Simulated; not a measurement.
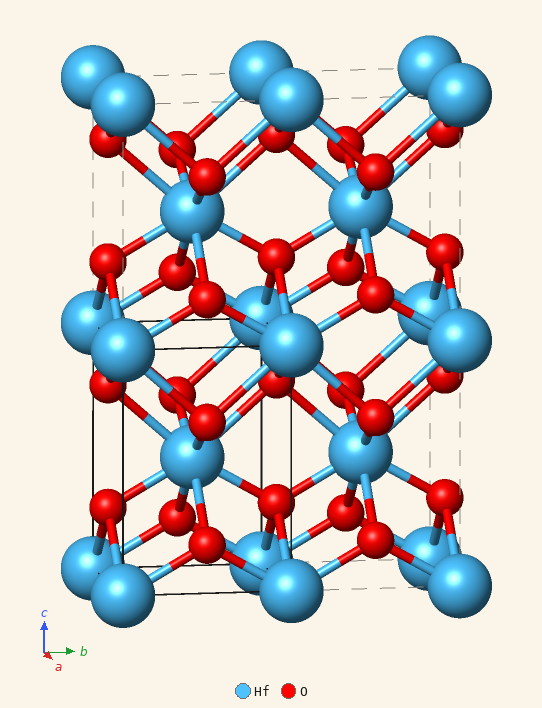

Shown here is a ball-and-stick view of the crystal, taken slightly off an axis. A 1×2×2 array of cells is drawn; the simulation cell has the solid edges.

The program read this input:
```yaml
crystal:
  lattice:
    - [3.576692664, 0.0, 0.0]
    - [0.0, 3.576692664, 0.0]
    - [0.0, 0.0, 5.2022243965]
  atoms:
    - { symbol: Hf, position: [0.5, 0.5, 0.5] }
    - { symbol: Hf, position: [0.0, 0.0, 0.0] }
    - { symbol: O, position: [0.0, 0.5, 0.6962101057] }
    - { symbol: O, position: [0.5, 0.0, 0.8037898943] }
    - { symbol: O, position: [0.5, 0.0, 0.3037898943] }
    - { symbol: O, position: [0.0, 0.5, 0.1962101057] }
kpoints:
  mp_grid: { grid: [4, 4, 4] }
hamiltonian:
  xc: lc_wpbe
scf:
  occupations: { method: fixed }
  n_extra_bands: 5
output:
  forces: true
  stress: true
  eigenvalues: true
```
Run as:
```sh
dft run input.yaml --threads 4 --pin off --max-ram 7372MiB --backend cpu --events-out ev --progress --plain --runs-dir out
```

Run with an electronic-structure code, DFT, LC-wPBE, plane waves, PAW and these settings: a cutoff energy of 420 eV, k-points on a 4×4×4 grid, no spin polarisation.

Question: What is the band gap, if any?

Answer: An insulator at this level, with a gap of 11.94 eV, indirect; the smallest direct gap is 12.06 eV.

Question: What is the computed pressure?

Answer: The computed pressure is -0.9 GPa (stretched: it would shrink). The stress isn't hydrostatic: its largest component is 1.4 GPa.

The initial geometry was a structure listed in the Materials Project. Earlier steps of the study may have refined or changed the cell and positions. A calculation with the program used it as input.

Timing: the LC-wPBE single point behind this (6 atoms in its input) needed 91 s of wall time on 4 threads of Intel Xeon at 2.5 GHz (Skylake/Cascade Lake), with a peak memory of 1.5 GiB. The host was shared, and the program was a development build.
